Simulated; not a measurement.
# V_O (0) in a 54-atom cell of SrO (Fm-3m), part 2 of 2

Aim: the structure, spin and electronic states of V_O in SrO (Fm-3m) with charge 0. The model is a cell of 54 host atoms with 1 O taken out.

Plane-wave PAW DFT, r2SCAN; relaxation and single points of a defect supercell.

So far: The starting structure; Geometry, r2SCAN.

## Step 2: Geometry, r2SCAN (continued)

Level of this step: plane-wave PAW DFT, r2SCAN; relaxation of all atoms of a defect supercell; PAW set soft_1.

Relaxation path:

```csv
step,energy less that of the first step (eV),largest force component (eV/Å)
1,0.0000,1.3053
2,-0.5367,1.2820
3,-0.8789,0.0795
4,-0.8876,0.0198
```

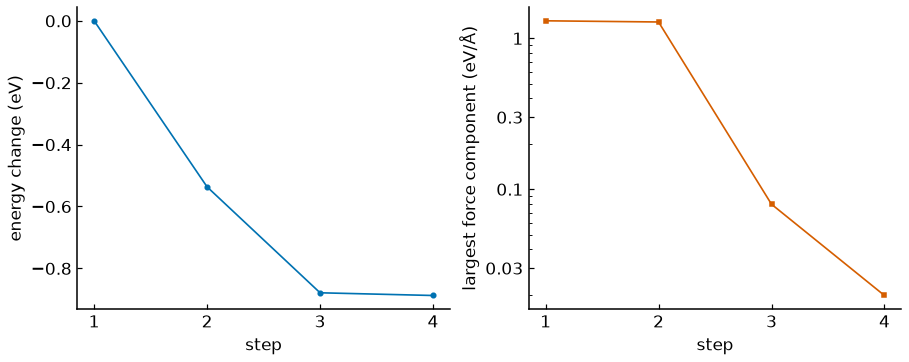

Energy and largest force along the relaxation.

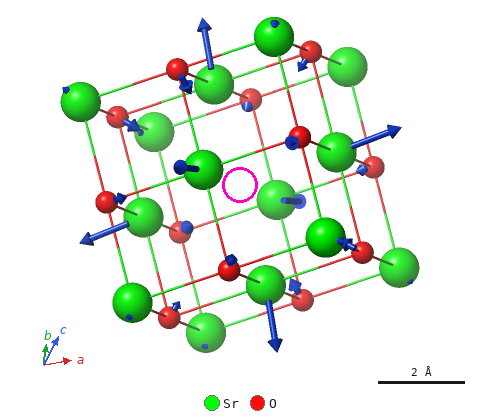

Displacements in the relaxation from the typed sites near the centre, exaggerated, the mean shift taken out; the longest in the cell stands for 0.07 Å. A ring marks the centre wherever it is empty.

The atoms that moved most (Å, from the sites as typed, ahead of the random displacement, the mean shift of all atoms taken out):

```csv
atom,dx,dy,dz,length
Sr45,0.004,0.075,0.004,0.075
Sr43,-0.074,-0.005,-0.004,0.074
Sr31,-0.006,-0.074,-0.005,0.074
Sr33,0.073,0.004,0.005,0.074
Sr27,-0.006,-0.006,-0.072,0.073
Sr49,0.006,0.007,0.070,0.071
O36,-0.023,0.000,0.024,0.033
O48,0.001,-0.023,0.022,0.032
```

The largest force component ends at 0.0198 eV/Å, within the tolerance of 0.02 eV/Å. The energy fell by 0.89 eV, counted from the randomly displaced start.

The atoms nearest to the centre after the run:

```csv
atom,distance (Å)
Sr27,2.570
Sr33,2.576
Sr31,2.576
Sr43,2.577
Sr45,2.578
Sr49,2.578
O36,3.502
O48,3.504
O22,3.512
O10,3.513
O46,3.516
O34,3.516
O38,3.517
O14,3.518
O53,3.520
O40,3.525
```

## Step 3: Single point on the relaxed structure

Defect states can disperse in a cell of this size, so the energy is taken again at a 2×2×2 shifted mesh, on the relaxed structure. This run also reports how far each state near the gap is spread, and the spin density at the nuclei.

The sampling is now a 2×2×2 shifted mesh.

File q0_M2.point/input.yaml:

```yaml
crystal:
  checkpoint: "../q0_M2.relax.run"
  host: checkpoint
basis:
  ecutwfc: 500
  xc_grid: 2
hamiltonian:
  xc: r2scan
  pseudopotentials: { kind: paw, paw: { folder: soft_1 } }
kpoints:
  mp_grid: { grid: [2, 2, 2], shift: [0.5, 0.5, 0.5] }
magnetization:
  spin_polarized: true
  initial_magnetization: 2
  spin_locking: { lock_magnetization: hard }
scf:
  occupations: { method: fermi_dirac, width: 0.01 }
  max_iter: 60
output:
  forces: true
  eigenvalues: true
  charged_corrections:
    epsilon: 3.86
    static_epsilon: 21.43
    defect_position: [0.666667, 0.666667, 0.333333]
  eigenstates: { localisation: true }
  populations: true
  efg: {}
  band_densities: [{ bands: [v1, v1] }, { bands: [c1, c1] }]
  write_density: true
  write_potential: true
  volumetric_format: npy
checkpoint:
  read: "../q0_M2.relax.run"
  write: "../q0_M2.point.run"
  compress: false
  write_wavefunctions: false
  write_every: 100000
```

Command:

```sh
> dft run input.yaml --threads 4 --pin off --max-ram 15073MiB --backend cpu --events-out ev --progress --plain --runs-dir out
```

Numbers of over 12 decimals in the logs are rounded to 6 here.

The log of the run:

```text
[...]
crystal.checkpoint: the structure is that of <dir>, a `relax` run, at its step 4: its result, under r2scan at a charge of 0 e; 53 atoms read, 0 with a starting moment; crystal.structure_sha256 for this input is
Sr: output.efg is read without spin–orbit coupling, which moves field gradients at and beside such atoms by some per cent and up to a factor of two; PAW files take it under magnetization.noncollinear and magnetization.spin_orbit
[...]
Crystal: 53 atoms, lattice volume = 846.519 Å³
Basis set: ecut = 500 eV, 21595 PW (Γ), exchange–correlation on 160×160×160 points (8 copies of the dense FFT grid, shifted against one another)
Bands: 267, of which v1, the nominal top of the filled ones, is band 213 counted from 1 (212 counted from 0)
Symmetry: 1 space group operations
[...]
k-points: 4 of 8 (time reversal used)
[...]
Stability of the state it starts from, as read at its close in the collinear treatment: not read, because the mixer in use, unlike msr1, does not test its closes by its own steps (another_mixer); its run was given moments
Starting moments: Σ|m| = 2 μB on 53 of 53 sites; this step starts from the density that it was given
[...]
SCF iter  10: F=-110854.824103 eV  HF=-110854.824103 eV  |F-HF|=1.35e-9  |Δ(HF+E_count)|=   3.10e-8  Δρ=8.93e-7 (↑8.86e-7 ↓8.93e-7)  dr2=1.42e-8  dr2_τ=3.37e-10  dr2_m=3.19e-11  M=2.000 μB ∫|m|=2.078 μB  ethr=1.04e-11  ⟨swp⟩=8.5  Hψ=12544  notcnv=0
SCF 1 converged in 10 iterations: F = -110854.824103 eV  dr2 = 1.42e-8
[...]
this state was not tested for a lower state beside it, because the mixer in use, unlike msr1, does not test its closes by its own steps (another_mixer; see scf.mixing.algorithm and scf.lower_state_search)
SCF converged after 10 iterations
Magnetization: 2.0000 μB (214.0000 up, 212.0000 down)
Absolute magnetization: 2.0731 μB (∫|ρ↑−ρ↓|, with the PAW one-centre terms)
[...]
Per-site moments (μB) at R_I (Å): [(0.00917157, 1.028417), (0.00586287, 0.998644), (0.0091945, 1.029252), [... 50 left out ...]
Free energy (F): -110854.824103 eV
[...]
Internal energy: -110854.821410 eV  (E = F + TS)
E sigma→0 (E₀):  -110854.822756 eV
Entropy (-TS):   -0.002693 eV (-0.051 meV/atom)
Fermi energy:    12.396854 (↑ 12.687270, ↓ 10.274576) eV
[...]
--- Forces (eV/Å), atoms counted from 1 ---
  atom   1  Sr     0.04273888     0.04086379    -0.06410952
  atom   2  O      0.00069101     0.00433995     0.03776248
  [... 7 atoms left out ...]
  atom  10  O      0.00542518    -0.00878207    -0.00747727
  [... 11 atoms left out ...]
  atom  22  O     -0.00644610     0.00744650    -0.00925066
  [... 4 atoms left out ...]
  atom  27  Sr     0.04569995     0.04696437    -0.00971378
  [... 3 atoms left out ...]
  atom  31  Sr     0.05390146    -0.02287111     0.04160489
  [... 1 atom left out ...]
  atom  33  Sr     0.01029705    -0.03325636    -0.04575154
  [... 2 atoms left out ...]
  atom  36  O      0.01527737    -0.00115119    -0.01792012
  [... 6 atoms left out ...]
  atom  43  Sr    -0.01882720     0.05269787     0.03852370
  [... 1 atom left out ...]
  atom  45  Sr    -0.03347580     0.00624320    -0.04717583
  [... 2 atoms left out ...]
  atom  48  O     -0.00452111     0.01446092    -0.01050572
  atom  49  Sr    -0.05736154    -0.06347376     0.04809586
  [... 4 atoms left out ...]
  max |Σ_I F_I| component: 6.76e-3 eV/Å
--- PAW observables at the nuclei: V_zz in 10²¹ V/m², potentials from the cell's mean, atoms counted from 1 ---
  [... 18 lines on atoms farther from the defect left out ...]
  atom  10  O  V_zz =    +0.465473   η = 0.2089   by run symmetry: allowed
            electrostatic potential = -627.213257 V   contact ρ = 2155.592514 e/Å³   contact ρ_s (e/Å³): all electrons +0.006722, valence +0.005450
  [... 22 lines on atoms farther from the defect left out ...]
  atom  22  O  V_zz =    +0.463499   η = 0.2028   by run symmetry: allowed
[...]
atom  27  Sr V_zz =    +9.367459   η = 0.0043   by run symmetry: allowed
[...]
atom  31  Sr V_zz =    +9.216282   η = 0.0100   by run symmetry: allowed
[...]
atom  33  Sr V_zz =    +9.324702   η = 0.0196   by run symmetry: allowed
[...]
atom  36  O  V_zz =    +0.444192   η = 0.0755   by run symmetry: allowed
[...]
atom  43  Sr V_zz =    +9.177363   η = 0.0091   by run symmetry: allowed
[...]
atom  45  Sr V_zz =    +9.294597   η = 0.0117   by run symmetry: allowed
[...]
atom  48  O  V_zz =    +0.444894   η = 0.0878   by run symmetry: allowed
[...]
atom  49  Sr V_zz =    +9.222043   η = 0.0045   by run symmetry: allowed
[...]
--- Band table (eV; the first three rows and the last of 8) ---
[...]
[... further k-points left out ...]
--- Löwdin populations: 53 sites ---
  site symbol       q [e]    m [muB]
     0     Sr      8.3190     0.0015
     1      O      7.3796     0.0060
  [... 7 atoms left out ...]
     9      O      7.3872     0.0031
  [... 11 atoms left out ...]
    21      O      7.3872     0.0031
  [... 4 atoms left out ...]
    26     Sr      8.3775     0.0850
  [... 3 atoms left out ...]
    30     Sr      8.3786     0.0858
  [... 1 atom left out ...]
    32     Sr      8.3778     0.0852
  [... 2 atoms left out ...]
    35      O      7.3871     0.0031
  [... 6 atoms left out ...]
    42     Sr      8.3787     0.0858
  [... 1 atom left out ...]
    44     Sr      8.3778     0.0852
  [... 2 atoms left out ...]
    47      O      7.3871     0.0031
    48     Sr      8.3791     0.0864
  [... 4 atoms left out ...]
  spilling = 0.021088 (of n_electrons = 426.000000)
--- Band densities, each state counted as filled ---
  window                                       electrons  max residual (eV)  cut levels
  bands: [v1, v1]                    1.000000 + 1.000000             4.0e-4           0
  bands: [c1, c1]                    1.000000 + 1.000000             4.4e-4           0
```

Elapsed: 4.2 min, on 4 threads of Arm Neoverse V2, shared host; peak memory 5.9 GiB; 15 min of CPU time.

In the SCF lines HF is the Harris–Foulkes energy and dr2 the Hartree energy of the density residual, in eV; the loop may stop once dr2 is under the threshold and the program's other checks hold. Hψ counts applications of the Hamiltonian.

Under r2SCAN at a 2×2×2 shifted mesh the largest force component on this structure is 0.10 eV/Å, so it isn't at rest in these settings.

From eigenstates.tsv, first k-point; energies on the run's zero. The participation number counts the atoms that a state is spread over, of 53; bands count from 0.

```csv
spin,band,energy (eV),occupation,participation,largest share on,share
down,206,8.330,1.00,21.7,O28,0.08
down,207,8.355,1.00,21.2,O32,0.09
down,208,8.357,1.00,21.1,O28,0.10
down,209,8.382,1.00,18.7,O4,0.10
down,210,8.408,1.00,19.6,O28,0.08
down,211,8.409,1.00,18.7,O28,0.10
down,212,12.121,0.00,9.1,Sr49,0.14
down,213,12.745,0.00,47.5,Sr5,0.03
down,214,12.758,0.00,48.6,Sr49,0.03
down,215,12.762,0.00,48.6,Sr27,0.03
down,216,13.277,0.00,48.2,Sr5,0.03
up,208,8.354,1.00,20.9,O28,0.10
up,209,8.380,1.00,18.6,O4,0.10
up,210,8.407,1.00,19.5,O28,0.08
up,211,8.408,1.00,18.6,O28,0.10
up,212,10.358,1.00,8.5,Sr49,0.14
up,213,12.672,0.82,46.0,Sr5,0.04
up,214,12.709,0.10,48.4,Sr49,0.03
up,215,12.712,0.08,48.3,Sr45,0.03
up,216,13.215,0.00,45.2,Sr25,0.04
up,217,13.225,0.00,48.0,Sr49,0.03
up,218,13.228,0.00,47.8,Sr49,0.03
```

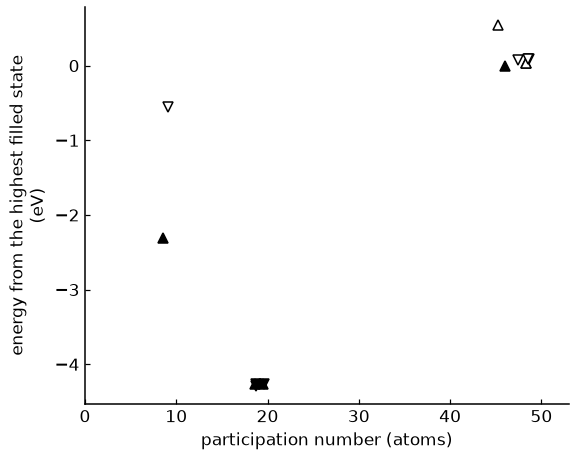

States next to the filling edge at the first k-point: energy against spread. Filled marks are occupied, open marks empty; triangles up and down are the spins.

Löwdin populations of the atoms near the centre, and their excess over far atoms of the same element, which can also hold differences between inequivalent host sites (the log counts sites from 0):

```csv
atom,distance from the centre (Å),electrons,excess
Sr27,2.57,8.378,0.059
Sr33,2.58,8.378,0.059
Sr31,2.58,8.379,0.060
Sr43,2.58,8.379,0.060
Sr45,2.58,8.378,0.059
Sr49,2.58,8.379,0.060
O36,3.50,7.387,0.004
O48,3.50,7.387,0.004
```

The atoms' spheres hold 0.42 of the 2 μB, none over 0.04 μB.

Isotropic hyperfine couplings from the contact spin densities (Fermi contact term with core polarisation, no dipolar part), the largest:

```csv
atom,isotope,distance from the centre (Å),contact spin density (e/Å³),A (MHz)
Sr49,87Sr,2.58,1.74,-25.0
Sr31,87Sr,2.58,1.72,-24.8
Sr43,87Sr,2.58,1.72,-24.8
Sr33,87Sr,2.58,1.70,-24.5
Sr45,87Sr,2.58,1.70,-24.5
Sr27,87Sr,2.57,1.70,-24.4
O2,17O,5.00,0.0474,-2.1
O30,17O,4.98,0.0473,-2.1
O8,17O,5.00,0.0470,-2.1
O24,17O,4.99,0.0470,-2.1
```

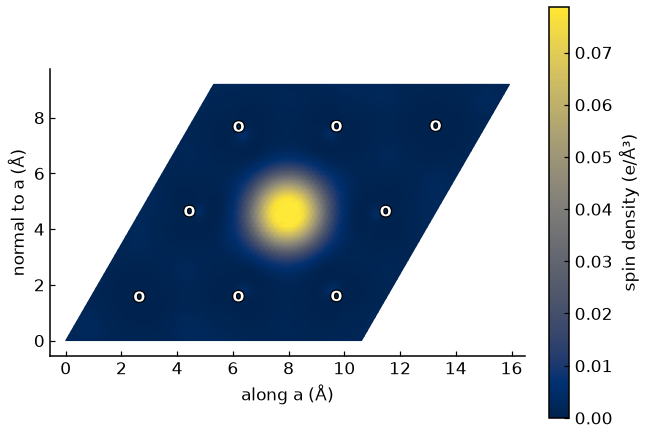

Spin density in the ac plane at fractional y = 0.667, through the centre, with atoms of O within 0.45 Å of it.

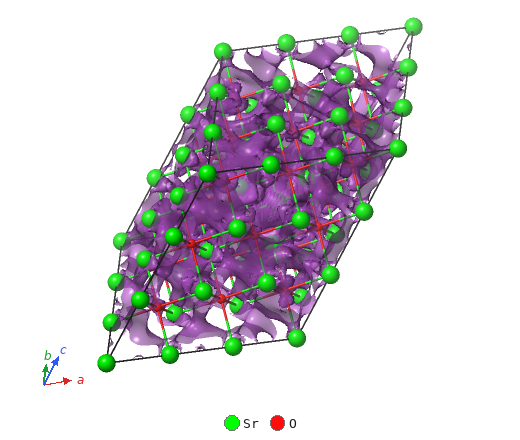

Surface of spin density = 0.0019 e/Å³, which holds about 70 % of the integral of its size. Bonds to atoms that aren't drawn are left out.

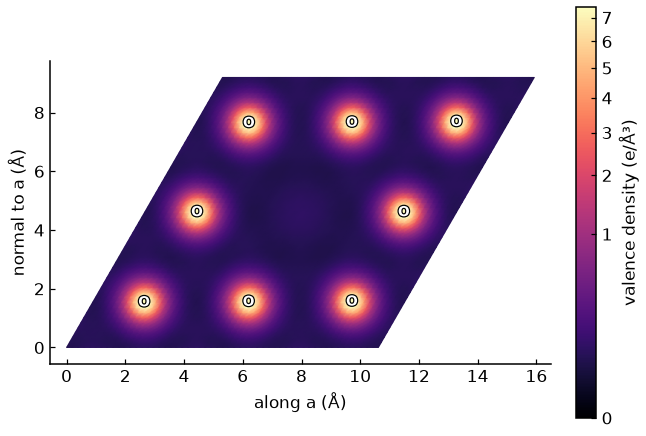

Valence density in the ac plane at fractional y = 0.667, through the centre, with atoms of O within 0.45 Å of it. It is the smooth field of the valence electrons, not physical close to the nuclei. The colour scale is stretched toward low values.

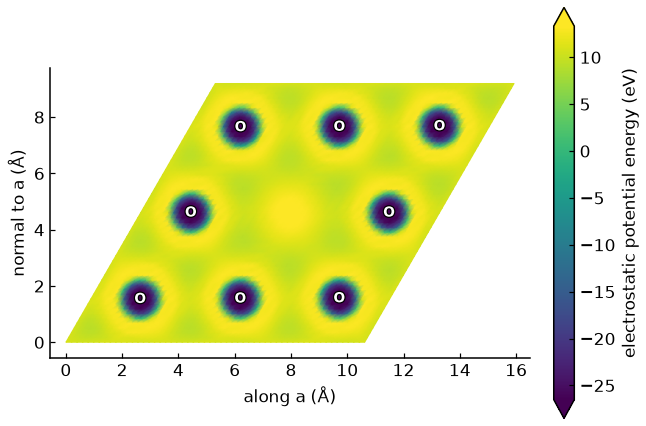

Electrostatic potential energy in the ac plane at fractional y = 0.667, through the centre, with atoms of O within 0.45 Å of it. With pseudopotentials it is smooth inside the atoms' cores, unlike the true potential.

From the caveats of place-levels on the r2SCAN run of this state at a 2×2×2 shifted mesh, each cut to its opening words:

- charge 0 (2 μB): its alignment with the host at atomic sites is doubtful: the cell is too small to show whether the defect's potential has decayed: take a larger one
- charge 0 (2 μB): its moments are held at its close (magnetization.spin_locking), by a field of 0.283 eV a Bohr magneton, and its energy and levels are of the state that this [...]
- charge 0 (2 μB): flagged: stability check not made

## Step 4: Results

* charge: 0
* total moment: 2.00 μB, locked in the input
* energy over the lowest state of this charge, uncorrected: 0.41 eV
* energy gained in the first finished relaxation of this state as set up: 0.89 eV, from the randomly displaced start
* largest displacement from the ideal sites: 0.07 Å
* atoms nearest to the centre: Sr 2.57, Sr 2.58, Sr 2.58, Sr 2.58, Sr 2.58, Sr 2.58 Å
* states at the filling edge: filled in part

At charge 0 the cell relaxes by 0.89 eV from its start (a figure that depends in part on that start) in its first finished relaxation; after the last one (r2SCAN) atoms stand up to 0.07 Å from the ideal sites. place-levels (r2SCAN) holds charge 0 at 0 μB (lowest) and 2 μB (0.41 eV over the lowest), and puts (+1/0) at 3.52 eV and (0/−1) at 3.78 eV (with band filling) above the valence top, with a gap of 3.74 eV. Another run of this charge, with another spin or start, lies 0.41 eV lower under r2SCAN at a 2×2×2 shifted mesh, so this is not the ground state. The energy fell by 0.888 eV from the randomly displaced start; against the sites as typed, Sr45 ends farthest off, by 0.07 Å, once the mean shift is taken out. Under r2SCAN at a 2×2×2 shifted mesh, some levels at the filling edge are filled in part, under a smearing of 0.01 eV. Under r2SCAN the spin or a carrier reads as spread out; as far as it is, those hyperfine couplings shrink as the cell grows and aren't those of a centre alone. Keep in mind: r2SCAN makes the gap too small and tends to spread out bound carriers; force components of up to 0.10 eV/Å remain in a run at the final settings.

[Logs are printed without paths, hosts, clocks, repeated set-up lines and the standing remarks that a program may print on its own settings, such as how far it seeks lower states.]

[Hosts, paths, dates, database ids (printed as entryN), source tags and the programs' standing remarks are cut or masked in the printed files.]

[A defect's name tells the site on which it was built; relaxed atoms can leave that site.]

[For some hosts the program warned that the k-mesh of the response run may be too coarse for force constants and the static dielectric constant; such warnings are not shown here.]
